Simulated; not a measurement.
# CaO: biaxial against axial strain

The task, for CaO: strain the cell in the xy plane and along z independently.

The COD cell was measured well above room temperature, so it is larger than a cold one.

Computed with an electronic-structure code (DFT LDA, scalar-relativistic, plane waves, PAW, unless a step's input says otherwise).

**1. The starting structure**

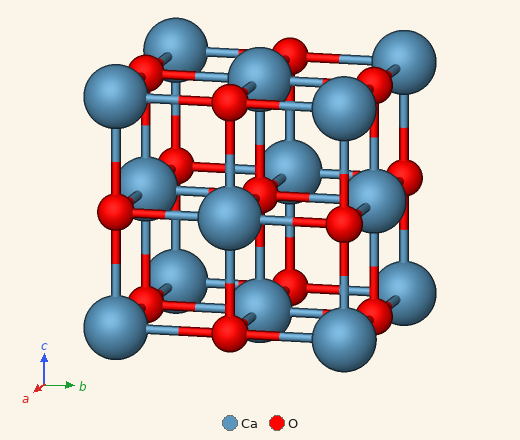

Start, viewed slightly off an axis; calcium blue, oxygen red. Atoms on the faces are drawn again on the opposite ones. The cell drawn here is the conventional one.

Structure file:

```
Ca O
1.0
     0.00000    2.44900    2.44900
     2.44900    0.00000    2.44900
     2.44900    2.44900    0.00000
Ca O
1 1
Direct
  0.00000 0.00000 0.00000
  0.50000 0.50000 0.50000
```

No relaxation comes first: the listed cell is the starting point.

**2. The reference cell**

Reference values: F = -2331.5049 eV; pressure -11.80 GPa; largest force 0.000 eV/Å; gap on the mesh 3.50 eV. It was computed beforehand with the settings of the runs below.

**3. The scan: biaxial against axial strain**

The cell is strained by p along both x and y and by q along z, with fractional coordinates fixed.

**4. p = -0.030, q = -0.030**

The input, input.yaml:

```yaml
crystal:
  lattice:
    - [0.0, 2.37553, 2.37553]
    - [2.37553, 0.0, 2.37553]
    - [2.37553, 2.37553, 0.0]
  atoms:
    - { symbol: Ca, position: [0.0, 0.0, 0.0] }
    - { symbol: O, position: [0.5, 0.5, 0.5] }
basis:
  ecutwfc: 420
kpoints:
  mp_grid: { grid: [8, 8, 8] }
hamiltonian:
  xc: lda
scf:
  occupations: { method: gaussian, width: 0.05 }
output:
  forces: true
  stress: true
  eigenvalues: true
```

Command:

```bash
dft run input.yaml --threads 1 --pin off --max-ram 1228MiB --backend cpu --events-out ev --progress --plain --runs-dir out
```

The program printed (excerpt; [...] marks lines left out):

```text
Warning: RAYON_NUM_THREADS=1 ignored (pool sized by the plan → 1); use --threads N
[...]
Pseudopotentials: kind: paw
Pseudopotential: Ca, paw, valence charge 10, recommended cutoff 420 eV (normal), Ca.paw
Pseudopotential: O, paw, valence charge 6, recommended cutoff 420 eV (normal), O.paw
Functional definition: SPW92
[...]
Crystal: 2 atoms, lattice volume = 26.811 Å³
Basis set: ecut = 420 eV, 531 PW (Γ)
Bands: 12, of which v1, the nominal top of the filled ones, is band 8 counted from 1 (7 counted from 0)
Symmetry: 48 space group operations
Space group: Fm-3m (ITA 225), of the structure as read, at distance tolerance 3.0e-5 Å
k-points: 29 of 512
[...]
SCF iter   1: F=—  HF=-2331.650904 eV  |F-HF|=—  |Δ(HF+E_count)|=         —  Δρ=1.69e-2  dr2=7.42e-2  ethr=1.77e-3  ⟨swp⟩=7.2  Hψ=2408  notcnv=0
[...]
SCF iter   6: F=-2331.631762 eV  HF=-2331.631762 eV  |F-HF|=3.84e-9  |Δ(HF+E_count)|=   4.35e-9  Δρ=4.29e-6  dr2=4.57e-9  ethr=2.26e-10  ⟨swp⟩=2.0  Hψ=1149  notcnv=0
[...]
SCF converged after 6 iterations
Free energy (F): -2331.631762 eV
[...]
E sigma→0 (E₀):  -2331.631762 eV
Fermi energy:    9.410283 eV
[...]
--- Forces (eV/Å), atoms counted from 1 ---
  atom   1  Ca    -0.00000000     0.00000000     0.00000000
  atom   2  O      0.00000000    -0.00000000    -0.00000000
[...]
--- Stress (GPa, compression-positive) ---
       -3.328425       0.000000       0.000000
        0.000000      -3.328425       0.000000
       -0.000000       0.000000      -3.328425
  P = ⅓ Tr σ = -3.3284 GPa (-33.284 kbar)
--- Band table (eV; the first three rows and the last of 29) ---
  k-point 0: bands = ["-29.3311", "-10.2996", "-10.2996", "-10.2996", "-7.5989", "7.6759", "7.6759", "7.6759", "12.5288", "13.8846", "13.8846", "13.8846"]
[...]
```

It took 0.8 s on 1 thread of an Arm CPU, shared host; peak memory 0.25 GiB.

**5. At p = -0.030, q = 0.000**

input.yaml, as its differences from that of step 4:

```diff
@@ -2,4 +2,4 @@
   lattice:
-    - [0.0, 2.37553, 2.37553]
-    - [2.37553, 0.0, 2.37553]
+    - [0.0, 2.37553, 2.449]
+    - [2.37553, 0.0, 2.449]
     - [2.37553, 2.37553, 0.0]
```

Command:

```bash
dft run input.yaml --threads 1 --pin off --max-ram 1228MiB --backend cpu --events-out ev --progress --plain --runs-dir out
```

The program printed (excerpt; [...] marks lines left out):

```text
[...]
SCF converged after 6 iterations
Free energy (F): -2331.598850 eV
[...]
E sigma→0 (E₀):  -2331.598850 eV
Fermi energy:    9.073976 eV
[...]
--- Forces (eV/Å), atoms counted from 1 ---
  atom   1  Ca    -0.00000000     0.00000000    -0.00000000
  atom   2  O      0.00000000     0.00000000     0.00000000
[...]
--- Stress (GPa, compression-positive) ---
       -4.995702       0.000000       0.000000
        0.000000      -4.995702       0.000000
        0.000000       0.000000      -9.039798
  P = ⅓ Tr σ = -6.3437 GPa (-63.437 kbar)
--- Band table (eV; the first three rows and the last of 59) ---
  k-point 0: bands = ["-29.7893", "-10.7956", "-10.7774", "-10.7774", "-7.8863", "7.2846", "7.3571", "7.3571", "11.8980", "13.3318", "13.5483", "13.5483"]
[...]
```

Run time: 1.3 s. Hardware: 1 thread of an Arm CPU, shared host; peak memory 0.26 GiB.

**6. Point p = -0.030, q = 0.030**

input.yaml, as its differences from that of step 5:

```diff
@@ -2,4 +2,4 @@
   lattice:
-    - [0.0, 2.37553, 2.449]
-    - [2.37553, 0.0, 2.449]
+    - [0.0, 2.37553, 2.52247]
+    - [2.37553, 0.0, 2.52247]
     - [2.37553, 2.37553, 0.0]
```

Command:

```bash
dft run input.yaml --threads 1 --pin off --max-ram 1228MiB --backend cpu --events-out ev --progress --plain --runs-dir out
```

The program printed (excerpt; [...] marks lines left out):

```text
[...]
SCF converged after 6 iterations
Free energy (F): -2331.541954 eV
[...]
E sigma→0 (E₀):  -2331.541954 eV
Fermi energy:    8.759078 eV
[...]
--- Forces (eV/Å), atoms counted from 1 ---
  atom   1  Ca    -0.00000000     0.00000000     0.00000000
  atom   2  O      0.00000000     0.00000000     0.00000000
[...]
--- Stress (GPa, compression-positive) ---
       -6.437263       0.000000       0.000000
        0.000000      -6.437263      -0.000000
        0.000000       0.000000     -12.665512
  P = ⅓ Tr σ = -8.5133 GPa (-85.133 kbar)
--- Band table (eV; the first three rows and the last of 59) ---
  k-point 0: bands = ["-30.2176", "-11.2640", "-11.2201", "-11.2201", "-8.1592", "6.9285", "7.0510", "7.0510", "11.2583", "12.8210", "13.2381", "13.2381"]
[...]
```

Wall time 1.4 s (1 thread of an Arm CPU, shared host); peak memory 0.26 GiB.

**7. At p = 0.000, q = -0.030**

input.yaml, as its differences from that of step 6:

```diff
@@ -2,5 +2,5 @@
   lattice:
-    - [0.0, 2.37553, 2.52247]
-    - [2.37553, 0.0, 2.52247]
-    - [2.37553, 2.37553, 0.0]
+    - [0.0, 2.449, 2.37553]
+    - [2.449, 0.0, 2.37553]
+    - [2.449, 2.449, 0.0]
   atoms:
```

Command:

```bash
dft run input.yaml --threads 1 --pin off --max-ram 1228MiB --backend cpu --events-out ev --progress --plain --runs-dir out
```

The program printed (excerpt; [...] marks lines left out):

```text
[...]
SCF converged after 6 iterations
Free energy (F): -2331.556747 eV
[...]
E sigma→0 (E₀):  -2331.556747 eV
Fermi energy:    8.740610 eV
[...]
--- Forces (eV/Å), atoms counted from 1 ---
  atom   1  Ca    -0.00000000     0.00000000    -0.00000000
  atom   2  O      0.00000000     0.00000000    -0.00000000
[...]
--- Stress (GPa, compression-positive) ---
      -10.413747       0.000000       0.000000
        0.000000     -10.413747       0.000000
        0.000000       0.000000      -6.664072
  P = ⅓ Tr σ = -9.1639 GPa (-91.639 kbar)
--- Band table (eV; the first three rows and the last of 59) ---
  k-point 0: bands = ["-30.2450", "-11.2663", "-11.2663", "-11.2505", "-8.1612", "6.9774", "6.9774", "7.0478", "11.3279", "13.0025", "13.0025", "13.2059"]
[...]
```

It took 1.3 s on 1 thread of an Arm CPU, shared host; peak memory 0.26 GiB.

**8. Point p = 0.000, q = 0.030**

input.yaml, as its differences from that of step 7:

```diff
@@ -2,4 +2,4 @@
   lattice:
-    - [0.0, 2.449, 2.37553]
-    - [2.449, 0.0, 2.37553]
+    - [0.0, 2.449, 2.52247]
+    - [2.449, 0.0, 2.52247]
     - [2.449, 2.449, 0.0]
```

Command:

```bash
dft run input.yaml --threads 1 --pin off --max-ram 1228MiB --backend cpu --events-out ev --progress --plain --runs-dir out
```

The program printed (excerpt; [...] marks lines left out):

```text
[...]
SCF converged after 6 iterations
Free energy (F): -2331.430519 eV
[...]
E sigma→0 (E₀):  -2331.430519 eV
Fermi energy:    8.125675 eV
[...]
--- Forces (eV/Å), atoms counted from 1 ---
  atom   1  Ca    -0.00000000    -0.00000000    -0.00000000
  atom   2  O      0.00000000     0.00000000    -0.00000000
[...]
--- Stress (GPa, compression-positive) ---
      -12.986158       0.000000       0.000000
        0.000000     -12.986158       0.000000
        0.000000      -0.000000     -14.961591
  P = ⅓ Tr σ = -13.6446 GPa (-136.446 kbar)
--- Band table (eV; the first three rows and the last of 59) ---
  k-point 0: bands = ["-31.1222", "-12.1888", "-12.1656", "-12.1656", "-8.6729", "6.3451", "6.3925", "6.3925", "10.2589", "12.1685", "12.3572", "12.3572"]
[...]
```

Run time: 1.3 s. Hardware: 1 thread of an Arm CPU, shared host; peak memory 0.27 GiB.

**9. Point p = 0.030, q = -0.030**

input.yaml, as its differences from that of step 8:

```diff
@@ -2,5 +2,5 @@
   lattice:
-    - [0.0, 2.449, 2.52247]
-    - [2.449, 0.0, 2.52247]
-    - [2.449, 2.449, 0.0]
+    - [0.0, 2.52247, 2.37553]
+    - [2.52247, 0.0, 2.37553]
+    - [2.52247, 2.52247, 0.0]
   atoms:
```

Command:

```bash
dft run input.yaml --threads 1 --pin off --max-ram 1228MiB --backend cpu --events-out ev --progress --plain --runs-dir out
```

The program printed (excerpt; [...] marks lines left out):

```text
[...]
SCF converged after 6 iterations
Free energy (F): -2331.418132 eV
[...]
E sigma→0 (E₀):  -2331.418132 eV
Fermi energy:    8.119232 eV
[...]
--- Forces (eV/Å), atoms counted from 1 ---
  atom   1  Ca    -0.00000000     0.00000000     0.00000000
  atom   2  O      0.00000000     0.00000000    -0.00000000
[...]
--- Stress (GPa, compression-positive) ---
      -14.786669       0.000000       0.000000
        0.000000     -14.786669       0.000000
        0.000000       0.000000      -9.545283
  P = ⅓ Tr σ = -13.0395 GPa (-130.395 kbar)
--- Band table (eV; the first three rows and the last of 59) ---
  k-point 0: bands = ["-31.0932", "-12.1582", "-12.1582", "-12.1226", "-8.6725", "6.3477", "6.3477", "6.4617", "10.2125", "12.2010", "12.2010", "12.5686"]
[...]
```

It took 1.3 s on 1 thread of an Arm CPU, shared host; peak memory 0.27 GiB.

**10. At p = 0.030, q = 0.000**

input.yaml, as its differences from that of step 9:

```diff
@@ -2,4 +2,4 @@
   lattice:
-    - [0.0, 2.52247, 2.37553]
-    - [2.52247, 0.0, 2.37553]
+    - [0.0, 2.52247, 2.449]
+    - [2.52247, 0.0, 2.449]
     - [2.52247, 2.52247, 0.0]
```

Command:

```bash
dft run input.yaml --threads 1 --pin off --max-ram 1228MiB --backend cpu --events-out ev --progress --plain --runs-dir out
```

The program printed (excerpt; [...] marks lines left out):

```text
Warning: RAYON_NUM_THREADS=1 ignored (pool sized by the plan → 1); use --threads N
[...]
Pseudopotentials: kind: paw
Pseudopotential: Ca, paw, valence charge 10, recommended cutoff 420 eV (normal), Ca.paw
Pseudopotential: O, paw, valence charge 6, recommended cutoff 420 eV (normal), O.paw
Functional definition: SPW92
[...]
Crystal: 2 atoms, lattice volume = 31.165 Å³
Basis set: ecut = 420 eV, 601 PW (Γ)
Bands: 12, of which v1, the nominal top of the filled ones, is band 8 counted from 1 (7 counted from 0)
Symmetry: 16 space group operations
Space group: I4/mmm (ITA 139), of the structure as read, at distance tolerance 3.1e-5 Å
k-points: 59 of 512
[...]
SCF iter   1: F=—  HF=-2331.367700 eV  |F-HF|=—  |Δ(HF+E_count)|=         —  Δρ=1.52e-2  dr2=7.30e-2  ethr=1.77e-3  ⟨swp⟩=6.6  Hψ=4818  notcnv=0
[...]
SCF iter   6: F=-2331.347719 eV  HF=-2331.347719 eV  |F-HF|=5.18e-8  |Δ(HF+E_count)|=   5.36e-9  Δρ=1.33e-5  dr2=5.73e-8  ethr=4.96e-10  ⟨swp⟩=2.4  Hψ=2379  notcnv=0
[...]
SCF converged after 6 iterations
Free energy (F): -2331.347719 eV
[...]
E sigma→0 (E₀):  -2331.347719 eV
Fermi energy:    7.823660 eV
[...]
--- Forces (eV/Å), atoms counted from 1 ---
  atom   1  Ca    -0.00000000     0.00000000     0.00000000
  atom   2  O      0.00000000    -0.00000000     0.00000000
[...]
--- Stress (GPa, compression-positive) ---
      -15.955239       0.000000       0.000000
        0.000000     -15.955239       0.000000
        0.000000       0.000000     -14.182158
  P = ⅓ Tr σ = -15.3642 GPa (-153.642 kbar)
--- Band table (eV; the first three rows and the last of 59) ---
  k-point 0: bands = ["-31.5433", "-12.6158", "-12.6158", "-12.5942", "-8.9117", "6.0692", "6.0692", "6.1140", "9.7595", "11.8650", "11.8650", "12.0420"]
[...]
```

It took 1.3 s on 1 thread of an Arm CPU, shared host; peak memory 0.27 GiB.

**11. Point p = 0.030, q = 0.030**

input.yaml, as its differences from that of step 10:

```diff
@@ -2,4 +2,4 @@
   lattice:
-    - [0.0, 2.52247, 2.449]
-    - [2.52247, 0.0, 2.449]
+    - [0.0, 2.52247, 2.52247]
+    - [2.52247, 0.0, 2.52247]
     - [2.52247, 2.52247, 0.0]
```

Command:

```bash
dft run input.yaml --threads 1 --pin off --max-ram 1228MiB --backend cpu --events-out ev --progress --plain --runs-dir out
```

The program printed (excerpt; [...] marks lines left out):

```text
[...]
SCF converged after 6 iterations
Free energy (F): -2331.256268 eV
[...]
E sigma→0 (E₀):  -2331.256268 eV
Fermi energy:    7.547755 eV
[...]
--- Forces (eV/Å), atoms counted from 1 ---
  atom   1  Ca    -0.00000000     0.00000000    -0.00000000
  atom   2  O      0.00000000    -0.00000000     0.00000000
[...]
--- Stress (GPa, compression-positive) ---
      -16.959340      -0.000000       0.000000
       -0.000000     -16.959340       0.000000
        0.000000      -0.000000     -16.959340
  P = ⅓ Tr σ = -16.9593 GPa (-169.593 kbar)
--- Band table (eV; the first three rows and the last of 29) ---
  k-point 0: bands = ["-31.9627", "-13.0396", "-13.0396", "-13.0396", "-9.1400", "5.8019", "5.8019", "5.8019", "9.2928", "11.5556", "11.5556", "11.5556"]
[...]
```

It took 0.86 s on 1 thread of an Arm CPU, shared host; peak memory 0.25 GiB.

**12. p = -0.030, q = -0.015**

input.yaml, as its differences from that of step 11:

```diff
@@ -2,5 +2,5 @@
   lattice:
-    - [0.0, 2.52247, 2.52247]
-    - [2.52247, 0.0, 2.52247]
-    - [2.52247, 2.52247, 0.0]
+    - [0.0, 2.37553, 2.412265]
+    - [2.37553, 0.0, 2.412265]
+    - [2.37553, 2.37553, 0.0]
   atoms:
```

Command:

```bash
dft run input.yaml --threads 1 --pin off --max-ram 1228MiB --backend cpu --events-out ev --progress --plain --runs-dir out
```

The program printed (excerpt; [...] marks lines left out):

```text
Warning: RAYON_NUM_THREADS=1 ignored (pool sized by the plan → 1); use --threads N
[...]
Pseudopotentials: kind: paw
Pseudopotential: Ca, paw, valence charge 10, recommended cutoff 420 eV (normal), Ca.paw
Pseudopotential: O, paw, valence charge 6, recommended cutoff 420 eV (normal), O.paw
Functional definition: SPW92
[...]
Crystal: 2 atoms, lattice volume = 27.226 Å³
Basis set: ecut = 420 eV, 533 PW (Γ)
Bands: 12, of which v1, the nominal top of the filled ones, is band 8 counted from 1 (7 counted from 0)
Symmetry: 16 space group operations
Space group: I4/mmm (ITA 139), of the structure as read, at distance tolerance 3.0e-5 Å
k-points: 59 of 512
[...]
SCF iter   1: F=—  HF=-2331.638252 eV  |F-HF|=—  |Δ(HF+E_count)|=         —  Δρ=1.65e-2  dr2=7.19e-2  ethr=1.77e-3  ⟨swp⟩=7.0  Hψ=4913  notcnv=0
[...]
SCF iter   6: F=-2331.618983 eV  HF=-2331.618983 eV  |F-HF|=2.37e-9  |Δ(HF+E_count)|=   7.12e-9  Δρ=3.35e-6  dr2=2.91e-9  ethr=1.44e-10  ⟨swp⟩=1.8  Hψ=2231  notcnv=0
[...]
SCF converged after 6 iterations
Free energy (F): -2331.618983 eV
[...]
E sigma→0 (E₀):  -2331.618983 eV
Fermi energy:    9.239302 eV
[...]
--- Forces (eV/Å), atoms counted from 1 ---
  atom   1  Ca    -0.00000000    -0.00000000    -0.00000000
  atom   2  O      0.00000000     0.00000000     0.00000000
[...]
--- Stress (GPa, compression-positive) ---
       -4.191691       0.000000       0.000000
        0.000000      -4.191691      -0.000000
        0.000000      -0.000000      -6.491390
  P = ⅓ Tr σ = -4.9583 GPa (-49.583 kbar)
--- Band table (eV; the first three rows and the last of 59) ---
  k-point 0: bands = ["-29.5641", "-10.5510", "-10.5431", "-10.5431", "-7.7446", "7.4749", "7.5148", "7.5148", "12.2164", "13.6027", "13.7130", "13.7130"]
[...]
```

It took 1.3 s on 1 thread of an Arm CPU, shared host; peak memory 0.26 GiB.

**13. At p = -0.030, q = 0.015**

input.yaml, as its differences from that of step 12:

```diff
@@ -2,4 +2,4 @@
   lattice:
-    - [0.0, 2.37553, 2.412265]
-    - [2.37553, 0.0, 2.412265]
+    - [0.0, 2.37553, 2.485735]
+    - [2.37553, 0.0, 2.485735]
     - [2.37553, 2.37553, 0.0]
```

Command:

```bash
dft run input.yaml --threads 1 --pin off --max-ram 1228MiB --backend cpu --events-out ev --progress --plain --runs-dir out
```

The program printed (excerpt; [...] marks lines left out):

```text
Warning: RAYON_NUM_THREADS=1 ignored (pool sized by the plan → 1); use --threads N
[...]
Pseudopotentials: kind: paw
Pseudopotential: Ca, paw, valence charge 10, recommended cutoff 420 eV (normal), Ca.paw
Pseudopotential: O, paw, valence charge 6, recommended cutoff 420 eV (normal), O.paw
Functional definition: SPW92
[...]
Crystal: 2 atoms, lattice volume = 28.055 Å³
Basis set: ecut = 420 eV, 549 PW (Γ)
Bands: 12, of which v1, the nominal top of the filled ones, is band 8 counted from 1 (7 counted from 0)
Symmetry: 16 space group operations
Space group: I4/mmm (ITA 139), of the structure as read, at distance tolerance 3.0e-5 Å
k-points: 59 of 512
[...]
SCF iter   1: F=—  HF=-2331.592118 eV  |F-HF|=—  |Δ(HF+E_count)|=         —  Δρ=1.61e-2  dr2=7.13e-2  ethr=1.77e-3  ⟨swp⟩=6.9  Hψ=4959  notcnv=0
[...]
SCF iter   6: F=-2331.572732 eV  HF=-2331.572732 eV  |F-HF|=3.03e-9  |Δ(HF+E_count)|=   4.63e-9  Δρ=3.96e-6  dr2=3.53e-9  ethr=1.73e-10  ⟨swp⟩=2.0  Hψ=2283  notcnv=0
[...]
SCF converged after 6 iterations
Free energy (F): -2331.572732 eV
[...]
E sigma→0 (E₀):  -2331.572732 eV
Fermi energy:    8.913929 eV
[...]
--- Forces (eV/Å), atoms counted from 1 ---
  atom   1  Ca    -0.00000000     0.00000000     0.00000000
  atom   2  O      0.00000000    -0.00000000     0.00000000
[...]
--- Stress (GPa, compression-positive) ---
       -5.743222       0.000000       0.000000
        0.000000      -5.743222       0.000000
        0.000000       0.000000     -11.071207
  P = ⅓ Tr σ = -7.5192 GPa (-75.192 kbar)
--- Band table (eV; the first three rows and the last of 59) ---
  k-point 0: bands = ["-30.0071", "-11.0333", "-11.0029", "-11.0029", "-8.0245", "7.1019", "7.2024", "7.2024", "11.5775", "13.0715", "13.3901", "13.3901"]
[...]
```

It took 1.3 s on 1 thread of an Arm CPU, shared host; peak memory 0.26 GiB.

**14. p = -0.015, q = -0.030**

input.yaml, as its differences from that of step 13:

```diff
@@ -2,5 +2,5 @@
   lattice:
-    - [0.0, 2.37553, 2.485735]
-    - [2.37553, 0.0, 2.485735]
-    - [2.37553, 2.37553, 0.0]
+    - [0.0, 2.412265, 2.37553]
+    - [2.412265, 0.0, 2.37553]
+    - [2.412265, 2.412265, 0.0]
   atoms:
```

Command:

```bash
dft run input.yaml --threads 1 --pin off --max-ram 1228MiB --backend cpu --events-out ev --progress --plain --runs-dir out
```

The program printed (excerpt; [...] marks lines left out):

```text
[...]
SCF converged after 6 iterations
Free energy (F): -2331.603858 eV
[...]
E sigma→0 (E₀):  -2331.603858 eV
Fermi energy:    9.069069 eV
[...]
--- Forces (eV/Å), atoms counted from 1 ---
  atom   1  Ca    -0.00000000     0.00000000    -0.00000000
  atom   2  O      0.00000000    -0.00000000     0.00000000
[...]
--- Stress (GPa, compression-positive) ---
       -7.273906       0.000000       0.000000
        0.000000      -7.273906      -0.000000
        0.000000      -0.000000      -5.055818
  P = ⅓ Tr σ = -6.5345 GPa (-65.345 kbar)
--- Band table (eV; the first three rows and the last of 59) ---
  k-point 0: bands = ["-29.7965", "-10.7927", "-10.7927", "-10.7855", "-7.8870", "7.3168", "7.3168", "7.3562", "11.9195", "13.4329", "13.4329", "13.5398"]
[...]
```

Wall time 1.3 s (1 thread of an Arm CPU, shared host); peak memory 0.26 GiB.

**15. Point p = -0.015, q = 0.000**

input.yaml, as its differences from that of step 14:

```diff
@@ -2,4 +2,4 @@
   lattice:
-    - [0.0, 2.412265, 2.37553]
-    - [2.412265, 0.0, 2.37553]
+    - [0.0, 2.412265, 2.449]
+    - [2.412265, 0.0, 2.449]
     - [2.412265, 2.412265, 0.0]
```

Command:

```bash
dft run input.yaml --threads 1 --pin off --max-ram 1228MiB --backend cpu --events-out ev --progress --plain --runs-dir out
```

The program printed (excerpt; [...] marks lines left out):

```text
[...]
SCF converged after 6 iterations
Free energy (F): -2331.561336 eV
[...]
E sigma→0 (E₀):  -2331.561336 eV
Fermi energy:    8.743872 eV
[...]
--- Forces (eV/Å), atoms counted from 1 ---
  atom   1  Ca     0.00000000     0.00000000     0.00000000
  atom   2  O      0.00000000    -0.00000000    -0.00000000
[...]
--- Stress (GPa, compression-positive) ---
       -8.788458       0.000000      -0.000000
        0.000000      -8.788458      -0.000000
       -0.000000      -0.000000     -10.465378
  P = ⅓ Tr σ = -9.3474 GPa (-93.474 kbar)
--- Band table (eV; the first three rows and the last of 59) ---
  k-point 0: bands = ["-30.2524", "-11.2744", "-11.2647", "-11.2647", "-8.1616", "6.9765", "7.0085", "7.0085", "11.3450", "12.9939", "13.0969", "13.0969"]
[...]
```

Run time: 1.3 s. Hardware: 1 thread of an Arm CPU, shared host; peak memory 0.26 GiB.

**16. p = -0.015, q = 0.030**

input.yaml, as its differences from that of step 15:

```diff
@@ -2,4 +2,4 @@
   lattice:
-    - [0.0, 2.412265, 2.449]
-    - [2.412265, 0.0, 2.449]
+    - [0.0, 2.412265, 2.52247]
+    - [2.412265, 0.0, 2.52247]
     - [2.412265, 2.412265, 0.0]
```

Command:

```bash
dft run input.yaml --threads 1 --pin off --max-ram 1228MiB --backend cpu --events-out ev --progress --plain --runs-dir out
```

The program printed (excerpt; [...] marks lines left out):

```text
[...]
SCF converged after 6 iterations
Free energy (F): -2331.495805 eV
[...]
E sigma→0 (E₀):  -2331.495805 eV
Fermi energy:    8.434358 eV
[...]
--- Forces (eV/Å), atoms counted from 1 ---
  atom   1  Ca    -0.00000000    -0.00000000    -0.00000000
  atom   2  O      0.00000000     0.00000000     0.00000000
[...]
--- Stress (GPa, compression-positive) ---
      -10.094086       0.000000       0.000000
        0.000000     -10.094086       0.000000
        0.000000       0.000000     -13.852063
  P = ⅓ Tr σ = -11.3467 GPa (-113.467 kbar)
--- Band table (eV; the first three rows and the last of 59) ---
  k-point 0: bands = ["-30.6781", "-11.7361", "-11.7021", "-11.7021", "-8.4225", "6.6313", "6.7124", "6.7124", "10.7568", "12.4896", "12.7871", "12.7871"]
[...]
```

It took 1.3 s on 1 thread of an Arm CPU, shared host; peak memory 0.27 GiB.

[end of part 1 of 2]
